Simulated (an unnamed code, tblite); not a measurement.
# C2H6F2O2Ti: charged states by level of theory

What does removing or adding an electron cost or gain for C2H6F2O2Ti? Each charged state is run at several levels.

The runs use the unnamed code, Gaussian basis; as each input shows.

Plan: charge +1 doublet, at the geometry of the singlet (PBE0-D4/def2-TZVP, PBE-D4/def2-TZVP, r2SCAN0-D4/def2-TZVP, CCSD(T)/def2-SVP); charge -1 doublet, at the geometry of the singlet (PBE0-D4/def2-TZVPD, PBE-D4/def2-TZVPD, r2SCAN0-D4/def2-TZVPD); the starting singlet's energies come from earlier runs.

2 further runs of the same task are left out: 2 set aside as unsound or not needed. Runs told in other sessions of the task aren't counted.

### Step 1. The geometry

The singlet was relaxed beforehand with PBE-D4/def2-SVP.

13 atoms, charge 0, spin multiplicity 1.

Atoms are counted from 1 here; the program's logs count them from 0.

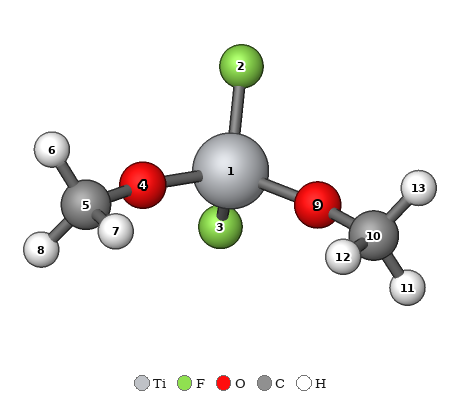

The geometry (titanium light grey, fluorine green, oxygen red, carbon grey, hydrogen white); atoms are numbered from 1 in the order of the file.

No spin-orbit coupling is included.

### Step 2. Charge +1 doublet at the fixed geometry, PBE0-D4/def2-TZVP

The input, in.yaml:

```yaml
crystal:
  periodic: [false, false, false]
  atoms:
    - {symbol: Ti, position_ang: [1.133081, 0.003020, 0.802543]}
    - {symbol: F, position_ang: [1.133043, 0.050905, 2.571374]}
    - {symbol: F, position_ang: [2.797627, -0.040346, 0.203744]}
    - {symbol: O, position_ang: [0.332198, 1.450142, 0.183152]}
    - {symbol: C, position_ang: [-0.484981, 2.381803, -0.453399]}
    - {symbol: H, position_ang: [-0.932566, 3.080239, 0.288646]}
    - {symbol: H, position_ang: [-1.314029, 1.882018, -1.003618]}
    - {symbol: H, position_ang: [0.103247, 2.984014, -1.181561]}
    - {symbol: O, position_ang: [0.284944, -1.448622, 0.261602]}
    - {symbol: C, position_ang: [-0.580781, -2.384684, -0.299882]}
    - {symbol: H, position_ang: [-0.024788, -3.078328, -0.969638]}
    - {symbol: H, position_ang: [-1.378115, -1.888797, -0.898373]}
    - {symbol: H, position_ang: [-1.068879, -2.991375, 0.495430]}
basis:
  gaussian: {orbitals: def2-TZVP}
total_charge: 1
magnetization: {spin_polarized: true, initial_magnetization: 1}
hamiltonian: {xc: pbe0, dispersion: d4}
scf: {omitted_lower_state_checks: [starts]}
output: {orbitals: {seedname: orbitals}}
```

Launch:

```console
> dft run in.yaml --threads 4 --pin off --events-out ev --progress --plain --max-ram 4787MiB
```

Output:

```text
Functional definition: PBE0
  name "PBE0"
  cite "Adamo & Barone, J. Chem. Phys. 110, 6158 (1999) doi:10.1063/1.478522"
  cite "Perdew, Burke & Ernzerhof, Phys. Rev. Lett. 77, 3865 (1996) doi:10.1103/PhysRevLett.77.3865"
  parent pbe
  parameter a = 0.25
  parameter kappa = 0.804
  parameter beta = 0.06672455060314922
  exchange = (1 - a)*pbe_x(kappa = kappa, mu = beta*pi^2/3) + a*exact_x
  correlation = pbe_c(beta = beta)
these checks for a lower state are left out or cut short: starts
1704 factors; their error is unknown
mean field evaluation 1: about -34777.9352 eV, gradient 7.9e1 eV
mean field evaluation 2: about -34532.5345 eV, gradient 3.3e2 eV
mean field evaluation 4: about -34796.6024 eV, gradient 2.1e1 eV
mean field evaluation 8: about -34798.1869 eV, gradient 1.5e0 eV
mean field evaluation 16: about -34798.3415 eV, gradient 1.7e-2 eV
mean field evaluation 32: about -34798.3415 eV, gradient 1.1e-4 eV
mean field -34798.34152439 eV, -1278.8154638583 hartree, gradient 9.6e-6 eV, S^2 0.780641; 0 other end points of the search recorded, 0 dependent functions left out
reference -34798.34156563 eV, -1278.8154653740 hartree; 37, 36 occupied and 230, 231 virtual orbitals, 1704 factors
Total energy: -34798.53374700 eV, -1278.8225279090 hartree
Checks for a lower state left out: starts
```

Wall time 37 s (4 threads of Arm Neoverse V1, shared host); peak memory 1.6 GiB.

Report: HOMO -14.22 eV, LUMO -12.32 eV (over both spins); ⟨S²⟩ 0.781 (pure: 0.75).

### Step 3. Charge +1 doublet at the fixed geometry, PBE-D4/def2-TZVP

start.molden holds the orbitals of an earlier run on this state, given as this run's starting guess.

Changes to in.yaml since step 2:

```diff
@@ -17,6 +17,6 @@
 basis:
-  gaussian: {orbitals: def2-TZVP}
+  gaussian: {orbitals: def2-TZVP, initial_orbitals: start.molden}
 total_charge: 1
 magnetization: {spin_polarized: true, initial_magnetization: 1}
-hamiltonian: {xc: pbe0, dispersion: d4}
+hamiltonian: {xc: pbe, dispersion: d4}
 scf: {omitted_lower_state_checks: [starts]}
```

The command is unchanged.

Output:

```text
Functional definition: PBE
  name "PBE"
  cite "Perdew, Burke & Ernzerhof, Phys. Rev. Lett. 77, 3865 (1996) doi:10.1103/PhysRevLett.77.3865"
  parent pbe
  parameter kappa = 0.804
  parameter beta = 0.06672455060314922
  exchange = pbe_x(kappa = kappa, mu = beta*pi^2/3)
  correlation = pbe_c(beta = beta)
these checks for a lower state are left out or cut short: starts
1651 factors; their error is unknown
mean field evaluation 1: about -34798.5601 eV, gradient 9.9e0 eV
mean field evaluation 2: about -34798.8892 eV, gradient 4.3e-1 eV
mean field evaluation 4: about -34798.8659 eV, gradient 3.0e-1 eV
mean field evaluation 8: about -34798.8661 eV, gradient 6.5e-5 eV
mean field evaluation 16: about -34798.8661 eV, gradient 5.1e-6 eV
mean field -34798.86612901 eV, -1278.8347427225 hartree, gradient 2.1e-6 eV, S^2 0.756363; 0 other end points of the search recorded, 0 dependent functions left out
reference -34798.86618556 eV, -1278.8347448005 hartree; 37, 36 occupied and 230, 231 virtual orbitals, 1651 factors
Total energy: -34799.09073538 eV, -1278.8429968544 hartree
Checks for a lower state left out: starts
```

Run time: 18 s. Hardware: 4 threads of Arm Neoverse V1, shared host; peak memory 0.91 GiB.

Report: HOMO -12.93 eV, LUMO -12.76 eV (over both spins); ⟨S²⟩ 0.756 (pure: 0.75).

### Step 4. Charge +1 doublet at the fixed geometry, r2SCAN0-D4/def2-TZVP

Changes to in.yaml since step 3:

```diff
@@ -20,3 +20,3 @@
 magnetization: {spin_polarized: true, initial_magnetization: 1}
-hamiltonian: {xc: pbe, dispersion: d4}
+hamiltonian: {xc: {name: r2SCAN0}, dispersion: d4}
 scf: {omitted_lower_state_checks: [starts]}
```

Launched as before.

Output (excerpt; [...] marks lines left out):

```text
Functional definition: r2SCAN0
  name "r2SCAN0"
  cite "Bursch, Neugebauer, Ehlert & Grimme, J. Chem. Phys. 156, 134105 (2022) doi:10.1063/5.0086040"
  cite "Furness, Kaplan, Ning, Perdew & Sun, J. Phys. Chem. Lett. 11, 8208 (2020) doi:10.1021/acs.jpclett.0c02405"
  cite "Furness, Kaplan, Ning, Perdew & Sun, J. Phys. Chem. Lett. 11, 9248 (2020) doi:10.1021/acs.jpclett.0c03077"
  parent r2scan
[...]
1704 factors; their error is unknown
[...]
mean field -34807.16186165 eV, -1279.1396052740 hartree, gradient 1.3e-5 eV, S^2 0.797049; 0 other end points of the search recorded, 0 dependent functions left out
reference -34807.16187653 eV, -1279.1396058206 hartree; 37, 36 occupied and 230, 231 virtual orbitals, 1704 factors
Total energy: -34807.23189252 eV, -1279.1421788610 hartree
Checks for a lower state left out: starts
```

Wall time 55 s (4 threads of Arm Neoverse V1, shared host); peak memory 1.7 GiB.

Report: HOMO -14.30 eV, LUMO -12.28 eV (over both spins); ⟨S²⟩ 0.797 (pure: 0.75).

### Step 5. Charge +1 doublet at the fixed geometry, CCSD(T)/def2-SVP

Changes to in.yaml since step 4:

```diff
@@ -17,7 +17,7 @@
 basis:
-  gaussian: {orbitals: def2-TZVP, initial_orbitals: start.molden}
+  gaussian: {orbitals: def2-SVP, initial_orbitals: start.molden}
 total_charge: 1
 magnetization: {spin_polarized: true, initial_magnetization: 1}
-hamiltonian: {xc: {name: r2SCAN0}, dispersion: d4}
-scf: {omitted_lower_state_checks: [starts]}
+correlation: {method: ccsd_t}
+scf: {omitted_lower_state_checks: [starts, cluster_reference]}
 output: {orbitals: {seedname: orbitals}}
```

Same command.

Output (excerpt; [...] marks lines left out):

```text
Functional definition: HF
  name "HF"
  cite "Fock, Z. Phys. 61, 126 (1930) doi:10.1007/BF01340294"
  parent pbe
[...]
1466 factors; integrals over basis functions are off by at most 1.2e-3 eV
[...]
mean field -34711.70245811 eV, -1275.6315368986 hartree, gradient 7.2e-6 eV, S^2 1.285350; 0 other end points of the search recorded, 0 dependent functions left out
11 core orbitals not correlated: weight in the atoms' cores, before any rotation towards them, 1.000 or more for the frozen orbitals, at most 0.000 for the correlated occupied ones
reference -34711.70245811 eV, -1275.6315368986 hartree; 26, 25 occupied and 108, 109 virtual orbitals, 1466 factors
second order -34.37270143 eV of doubles, -0.00000000 eV of singles
cycle   1  -34.47760011 eV  change   -1.0e-1 eV  update   2.5e-1
[...]
cycle  15  -36.88086030 eV  change   -2.9e-5 eV  update   2.8e-5
perturbative correction -1.43914874 eV, -0.0528877408 hartree
Total energy: -34750.02246715 eV, -1277.0397712567 hartree
Checks for a lower state left out: starts, cluster_reference
```

It took 5.1 min on 4 threads of Arm Neoverse V1, shared host; peak memory 3.7 GiB.

Report: Hartree-Fock HOMO -16.94 eV, LUMO -7.00 eV (over both spins); ⟨S²⟩ 1.285 (pure: 0.75); T1 0.052. Doubts: large T1 diagnostic, spin contamination.

### Step 6. Vertical ionisation energy

Charged state less starting state, singlet to doublet; the starting state's energies are those of its earlier runs.

```
               level  vertical ionisation energy (eV)     time
        HF/def2-SVP†                           +10.17         
    PBE-D4/def2-TZVP                            +9.98     22 s
   PBE0-D4/def2-TZVP                           +10.52     46 s
r2SCAN0-D4/def2-TZVP                           +10.62     64 s
       MP2/def2-SVP†                           +12.52         
      CCSD/def2-SVP†                           +10.73         
   CCSD(T)/def2-SVP†                           +10.63  6.2 min
```

Times add the two runs; a level without a time comes out of a correlated run. † marks a level with a doubtful state (flagged, unstable, out of aufbau order, or strongly spin-contaminated); such levels are left out of the summary. CCSD(T)/def2-SVP is no safe reference here (large T1 diagnostic, spin contamination).

Beside −ε(HOMO) of the starting state:

```
               level  −ε(HOMO) (eV)  by difference (eV)  mismatch (eV)
    PBE-D4/def2-TZVP           7.12                9.98          -2.85
   PBE0-D4/def2-TZVP           8.68               10.52          -1.83
r2SCAN0-D4/def2-TZVP           8.93               10.62          -1.69
```

### Step 7. Charge -1 doublet at the fixed geometry, PBE0-D4/def2-TZVPD

Changes to in.yaml since step 5:

```diff
@@ -17,7 +17,7 @@
 basis:
-  gaussian: {orbitals: def2-SVP, initial_orbitals: start.molden}
-total_charge: 1
+  gaussian: {orbitals: def2-TZVPD}
+total_charge: -1
 magnetization: {spin_polarized: true, initial_magnetization: 1}
-correlation: {method: ccsd_t}
-scf: {omitted_lower_state_checks: [starts, cluster_reference]}
+hamiltonian: {xc: pbe0, dispersion: d4}
+scf: {omitted_lower_state_checks: [starts]}
 output: {orbitals: {seedname: orbitals}}
```

Same command.

Output (excerpt; [...] marks lines left out):

```text
Functional definition: PBE0
  name "PBE0"
  cite "Adamo & Barone, J. Chem. Phys. 110, 6158 (1999) doi:10.1063/1.478522"
  cite "Perdew, Burke & Ernzerhof, Phys. Rev. Lett. 77, 3865 (1996) doi:10.1103/PhysRevLett.77.3865"
  parent pbe
[...]
1906 factors; their error is unknown
[...]
mean field -34808.72858279 eV, -1279.1971812139 hartree, gradient 8.4e-6 eV, S^2 0.754731; 0 other end points of the search recorded, 0 dependent functions left out
reference -34808.72865261 eV, -1279.1971837797 hartree; 38, 37 occupied and 298, 299 virtual orbitals, 1906 factors
Total energy: -34808.96526199 eV, -1279.2058790140 hartree
Checks for a lower state left out: starts
```

Wall time 2 min (4 threads of Arm Neoverse V1, shared host); peak memory 1.6 GiB.

Report: HOMO 1.90 eV, LUMO 3.12 eV (over both spins); ⟨S²⟩ 0.755 (pure: 0.75). Doubts: highest occupied level lies above zero.

### Step 8. Charge -1 doublet at the fixed geometry, PBE-D4/def2-TZVPD

Changes to in.yaml since step 7:

```diff
@@ -17,6 +17,6 @@
 basis:
-  gaussian: {orbitals: def2-TZVPD}
+  gaussian: {orbitals: def2-TZVPD, initial_orbitals: start.molden}
 total_charge: -1
 magnetization: {spin_polarized: true, initial_magnetization: 1}
-hamiltonian: {xc: pbe0, dispersion: d4}
+hamiltonian: {xc: pbe, dispersion: d4}
 scf: {omitted_lower_state_checks: [starts]}
```

The command is unchanged.

Output:

```text
Functional definition: PBE
  name "PBE"
  cite "Perdew, Burke & Ernzerhof, Phys. Rev. Lett. 77, 3865 (1996) doi:10.1103/PhysRevLett.77.3865"
  parent pbe
  parameter kappa = 0.804
  parameter beta = 0.06672455060314922
  exchange = pbe_x(kappa = kappa, mu = beta*pi^2/3)
  correlation = pbe_c(beta = beta)
these checks for a lower state are left out or cut short: starts
1842 factors; their error is unknown
mean field evaluation 1: about -34808.1485 eV, gradient 9.7e0 eV
mean field evaluation 2: about -34808.6233 eV, gradient 1.1e0 eV
mean field evaluation 4: about -34808.6441 eV, gradient 4.5e-1 eV
mean field evaluation 8: about -34808.6474 eV, gradient 1.2e-4 eV
mean field evaluation 16: about -34808.6474 eV, gradient 6.9e-5 eV
mean field -34808.64744431 eV, -1279.1941994297 hartree, gradient 7.2e-6 eV, S^2 0.751544; 0 other end points of the search recorded, 0 dependent functions left out
reference -34808.64751946 eV, -1279.1942021916 hartree; 38, 37 occupied and 298, 299 virtual orbitals, 1842 factors
Total energy: -34808.92387290 eV, -1279.2043579930 hartree
Checks for a lower state left out: starts
```

Run time: 36 s. Hardware: 4 threads of Arm Neoverse V1, shared host; peak memory 0.84 GiB.

From the report: HOMO 2.14 eV, LUMO 2.35 eV (over both spins); ⟨S²⟩ 0.752 (pure: 0.75). Doubts: highest occupied level lies above zero.

### Step 9. Charge -1 doublet at the fixed geometry, r2SCAN0-D4/def2-TZVPD

Changes to in.yaml since step 8:

```diff
@@ -20,3 +20,3 @@
 magnetization: {spin_polarized: true, initial_magnetization: 1}
-hamiltonian: {xc: pbe, dispersion: d4}
+hamiltonian: {xc: {name: r2SCAN0}, dispersion: d4}
 scf: {omitted_lower_state_checks: [starts]}
```

Launched as before.

Output (excerpt; [...] marks lines left out):

```text
Functional definition: r2SCAN0
  name "r2SCAN0"
  cite "Bursch, Neugebauer, Ehlert & Grimme, J. Chem. Phys. 156, 134105 (2022) doi:10.1063/5.0086040"
  cite "Furness, Kaplan, Ning, Perdew & Sun, J. Phys. Chem. Lett. 11, 8208 (2020) doi:10.1021/acs.jpclett.0c02405"
  cite "Furness, Kaplan, Ning, Perdew & Sun, J. Phys. Chem. Lett. 11, 9248 (2020) doi:10.1021/acs.jpclett.0c03077"
  parent r2scan
[...]
1906 factors; their error is unknown
[...]
mean field -34817.76473232 eV, -1279.5292535841 hartree, gradient 9.8e-6 eV, S^2 0.753159; 0 other end points of the search recorded, 0 dependent functions left out
reference -34817.76477510 eV, -1279.5292551562 hartree; 38, 37 occupied and 298, 299 virtual orbitals, 1906 factors
Total energy: -34817.85212782 eV, -1279.5324653094 hartree
Checks for a lower state left out: starts
```

Wall time 2.8 min (4 threads of Arm Neoverse V1, shared host); peak memory 1.7 GiB.

Report: HOMO 1.90 eV, LUMO 3.49 eV (over both spins); ⟨S²⟩ 0.753 (pure: 0.75). Doubts: highest occupied level lies above zero.

### Step 10. Vertical electron affinity

Starting state less charged state (positive: the electron is bound), singlet to doublet; the starting state's energies are those of its earlier runs.

```
                level  vertical electron affinity (eV)     time
    PBE-D4/def2-TZVPD                            -0.25     43 s
   PBE0-D4/def2-TZVPD                            -0.19  2.1 min
r2SCAN0-D4/def2-TZVPD                            -0.11    3 min
```

Times add the two runs; a level without a time comes out of a correlated run.

Beside −ε(LUMO) of the starting state:

```
                level  −ε(LUMO) (eV)  by difference (eV)  mismatch (eV)
    PBE-D4/def2-TZVPD           2.46               -0.25          +2.72
   PBE0-D4/def2-TZVPD           1.56               -0.19          +1.75
r2SCAN0-D4/def2-TZVPD           1.51               -0.11          +1.62
```

### Step 11. Summary of results

| quantity | value |
| --- | --- |
| vertical ionisation energy, functionals in def2-TZVP | 9.98 (PBE-D4) to 10.62 eV (r2SCAN0-D4) |
| vertical electron affinity, functionals in def2-TZVPD | -0.25 (PBE-D4) to -0.11 eV (r2SCAN0-D4) |

What this shows: The vertical ionisation energy spans 9.98 to 10.62 eV over the functionals. −ε(HOMO) misses the level's own difference by -1.69 eV at best (r2SCAN0-D4) and -2.85 eV at worst (PBE-D4). The vertical electron affinity spans -0.25 to -0.11 eV over the functionals. A negative affinity means an unbound electron, held by the basis alone. −ε(LUMO) misses the level's own difference by +1.62 eV at best (r2SCAN0-D4) and +2.72 eV at worst (PBE-D4). The charged states' spins were chosen beforehand and needn't be their lowest.
